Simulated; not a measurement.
**CHClGa (doublet): one geometry, many settings**

Aim: run CHClGa (doublet) at one geometry under a spread of methods and options, and see what each costs and gives.

The runs use an electronic-structure code, Gaussian basis; the settings change from run to run.

23 further runs of the same task are left out: 2 for a known fault of the program, 7 that didn't finish, 14 set aside as unsound or not needed.

### 1 The geometry

The geometry is a PBE0/def2-TZVP stationary point (not a proven minimum). No spin-orbit coupling is included. The filled d shell of Ga may be among the frozen orbitals whatever the setting's name suggests; the logs give the count.

4 atoms, charge 0, spin multiplicity 2.

Atoms are counted from 1 here; the program's logs count them from 0.

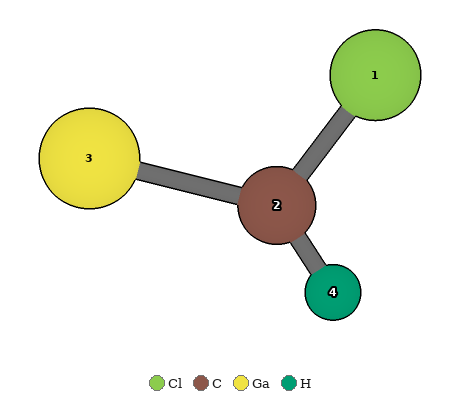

The geometry (chlorine green, carbon brown, gallium yellow, hydrogen teal); atoms are numbered from 1 in the order of the file.

Geometry (Å):

| atom | x (Å) | y (Å) | z (Å) |
| --- | --- | --- | --- |
| Cl1 | 0.00000 | -0.22428 | 1.99321 |
| C2 | 0.00000 | 0.87389 | 0.66200 |
| Ga3 | 0.00000 | -0.06401 | -1.14234 |
| H4 | 0.00000 | 1.90319 | 1.02302 |

### 2 CCSD(T) on UHF/6-31G

Contents of in.yaml:

```yaml
crystal:
  periodic: [false, false, false]
  atoms:
    - {symbol: Cl, position_ang: [0.000000, -0.224282, 1.993212]}
    - {symbol: C, position_ang: [0.000000, 0.873891, 0.661996]}
    - {symbol: Ga, position_ang: [0.000000, -0.064009, -1.142342]}
    - {symbol: H, position_ang: [0.000000, 1.903187, 1.023017]}
basis:
  gaussian: {orbitals: 6-31G}
magnetization: {spin_polarized: true, initial_magnetization: 1}
correlation: {method: ccsd_t, electrons: valence}
accuracy: high
```

Run with:

```console
$ dft run in.yaml --threads 1 --pin off --events-out ev --progress --plain --max-ram 2393MiB
```

Log, shortened:

```text
Functional definition: HF
  name "HF"
  cite "Fock, Z. Phys. 61, 126 (1930) doi:10.1007/BF01340294"
  parent pbe
[...]
1004 factors; integrals over basis functions are off by at most 4.3e-9 eV
[...]
mean field -65872.28324264 eV, -2420.7617593296 hartree, gradient 3.0e-8 eV, S^2 0.766576; 9 other end points of the search recorded, 0 dependent functions left out
determinant -65872.28324264 eV, -2420.7617593296 hartree, with singles and doubles -65881.08347728 eV, -2421.0851619877 hartree
determinant -65870.55073396 eV, -2420.6980908101 hartree, with singles and doubles -65879.31227209 eV, -2421.0200713976 hartree
determinant -65870.30575920 eV, -2420.6890881538 hartree, with singles and doubles -65879.30550967 eV, -2421.0198228831 hartree
determinant -65870.22868242 eV, -2420.6862556343 hartree, with singles and doubles -65878.54206676 eV, -2420.9917668738 hartree
determinant -65869.70195981 eV, -2420.6668989353 hartree, with singles and doubles -65878.27047967 eV, -2420.9817862322 hartree
determinant -65869.21570772 eV, -2420.6490295008 hartree, with singles and doubles -65878.02477998 eV, -2420.9727569352 hartree
15 core orbitals not correlated: weight in the atoms' cores, before any rotation towards them, 1.000 or more for the frozen orbitals, at most 0.000 for the correlated occupied ones
reference -65872.28324264 eV, -2420.7617593296 hartree; 13, 12 occupied and 25, 26 virtual orbitals, 1004 factors
second order -8.45190803 eV of doubles, -0.00000000 eV of singles
cycle   1  -8.79922680 eV  change    1.0e-3 eV  update   1.3e-3
[...]
cycle  21  -8.79999310 eV  change    2.0e-9 eV  update   1.8e-9
perturbative correction -0.16952680 eV, -0.0062299950 hartree
Total energy: -65881.25276254 eV, -2421.0913831064 hartree
```

Wall time 13 s (1 thread of Arm Neoverse V2, shared host).

From the report: ⟨S²⟩ of the determinant 0.767 (pure doublet: 0.75); correlation -8.9695 eV; T1 0.017; largest double amplitude 0.08.

### 3 MP2 on ROHF/cc-pVDZ

Changes to in.yaml since step 2:

```diff
@@ -8,5 +8,6 @@
 basis:
-  gaussian: {orbitals: 6-31G}
-magnetization: {spin_polarized: true, initial_magnetization: 1}
-correlation: {method: ccsd_t, electrons: valence}
-accuracy: high
+  gaussian: {orbitals: cc-pVDZ}
+magnetization: {spin_polarized: false, initial_magnetization: 1}
+correlation: {method: mp2, electrons: outside_noble_gas}
+scf: {lower_state_search: light}
+output: {forces: true}
```

The command is unchanged.

Log, shortened:

```text
Functional definition: HF
  name "HF"
  cite "Fock, Z. Phys. 61, 126 (1930) doi:10.1007/BF01340294"
  parent pbe
[...]
697 factors; integrals over basis functions are off by at most 1.2e-3 eV
[...]
mean field -65881.85142907 eV, -2421.1133836954 hartree, gradient 1.9e-6 eV, S^2 0.750000; 4 other end points of the search recorded, 0 dependent functions left out
[...]
20 core orbitals not correlated: weight in the atoms' cores, before any rotation towards them, 0.981 or more for the frozen orbitals, at most 0.016 for the correlated occupied ones
reference -65881.85142907 eV, -2421.1133836954 hartree; 8, 7 occupied and 36, 37 virtual orbitals, 697 factors
second order -7.97681001 eV of doubles, -0.07148438 eV of singles
[...]
Total energy: -65889.89972346 eV, -2421.4091530590 hartree
Atom 0 at     0.000000    -0.224282     1.993212 Å, force     0.000000    -0.391172     0.445082 eV/Å
Atom 1 at     0.000000     0.873891     0.661996 Å, force    -0.000000     0.132438    -0.279931 eV/Å
Atom 2 at     0.000000    -0.064009    -1.142342 Å, force    -0.000000    -0.127189    -0.257653 eV/Å
Atom 3 at     0.000000     1.903187     1.023017 Å, force     0.000000     0.385923     0.092501 eV/Å
Dipole moment:     0.000000     0.208575    -0.124523 e Å
```

Wall time 6.5 s (1 thread of Arm Neoverse V2, shared host).

### 4 CCSDT(Q)/B on UHF/STO-3G

Contents of in.yaml:

```yaml
crystal:
  periodic: [false, false, false]
  atoms:
    - {symbol: Cl, position_ang: [0.000000, -0.224282, 1.993212]}
    - {symbol: C, position_ang: [0.000000, 0.873891, 0.661996]}
    - {symbol: Ga, position_ang: [0.000000, -0.064009, -1.142342]}
    - {symbol: H, position_ang: [0.000000, 1.903187, 1.023017]}
basis:
  gaussian: {orbitals: STO-3G}
magnetization: {spin_polarized: true, initial_magnetization: 1}
correlation: {method: ccsdt_q_b, electrons: valence}
```

Same command.

Log, shortened:

```text
Functional definition: HF
  name "HF"
  cite "Fock, Z. Phys. 61, 126 (1930) doi:10.1007/BF01340294"
  parent pbe
[...]
486 factors; integrals over basis functions are off by at most 4.5e-8 eV
[...]
mean field -65130.23721106 eV, -2393.4920706461 hartree, gradient 1.4e-6 eV, S^2 1.597829; 56 other end points of the search recorded, 0 dependent functions left out
determinant -65130.23721106 eV, -2393.4920706461 hartree, with singles and doubles -65133.08118054 eV, -2393.5965845966 hartree
determinant -65130.22999754 eV, -2393.4918055540 hartree, with singles and doubles -65133.08013559 eV, -2393.5965461956 hartree
determinant -65130.09980978 eV, -2393.4870212421 hartree, with singles and doubles -65133.03326474 eV, -2393.5948237234 hartree
determinant -65130.09404416 eV, -2393.4868093594 hartree, with singles and doubles -65133.02557302 eV, -2393.5945410580 hartree
[...]
determinant -65128.69176050 eV, -2393.4352763854 hartree, with singles and doubles -65133.03843767 eV, -2393.5950138254 hartree
determinant -65128.64603415 eV, -2393.4335959732 hartree, with singles and doubles -65133.01405962 eV, -2393.5941179486 hartree
determinant -65128.58789920 eV, -2393.4314595532 hartree, with singles and doubles -65132.95111684 eV, -2393.5918048439 hartree
[...]
15 core orbitals not correlated: weight in the atoms' cores, before any rotation towards them, 0.999 or more for the frozen orbitals, at most 0.001 for the correlated occupied ones
reference -65128.93204327 eV, -2393.4441066146 hartree; 13, 12 occupied and 5, 6 virtual orbitals, 486 factors
second order -3.62337729 eV of doubles, -0.00000000 eV of singles
cycle   1  -3.80112958 eV  change   -3.9e-1 eV  update   1.0e-1
[...]
cycle 101  -4.41979150 eV  change   -7.3e-7 eV  update   2.3e-6
perturbative correction -0.04008336 eV, -0.0014730364 hartree
WARN: these amplitudes may be one of several solutions (largest doubles amplitude 0.33, level shift 1.03 eV)
Total energy: -65133.39191814 eV, -2393.6080039928 hartree
```

It took 54 s on 1 thread of Arm Neoverse V2, shared host; peak memory 0.49 GiB.

From the report: ⟨S²⟩ of the determinant 0.750 (pure doublet: 0.75); correlation -4.4599 eV; T1 0.015; largest double amplitude 0.33. The report flags that the cluster equations may have other roots.

### 5 The runs in one table

Where basis and cores are those of an earlier UCCSDT(Q)/cc-pVDZ run (-65891.2047 eV), and the state is the same kind, the miss against it is given. † marks a result that the program doubts.

```csv
level,correlated,functions,energy (eV),from UCCSDT(Q) (meV),time
CCSD(T) on UHF/6-31G,valence,53,-65881.2528,,13 s
MP2 on ROHF/cc-pVDZ,outside noble gas,64,-65889.8997,1305.0,6.5 s
CCSDT(Q)/B on UHF/STO-3G †,valence,33,-65133.3919,,54 s
```

### 6 Outcome

| quantity | value |
| --- | --- |
| runs | 3 |
| quickest | MP2 on ROHF/cc-pVDZ, 6.5 s |
| slowest | CCSDT(Q)/B on UHF/STO-3G †, 54 s |

**Reading.** Total energies in different bases, with other cores or another treatment of relativity can't be set against each other. CCSDT(Q)/B on UHF/STO-3G † took 8 times as long as MP2 on ROHF/cc-pVDZ; the jobs differ in more than the method.
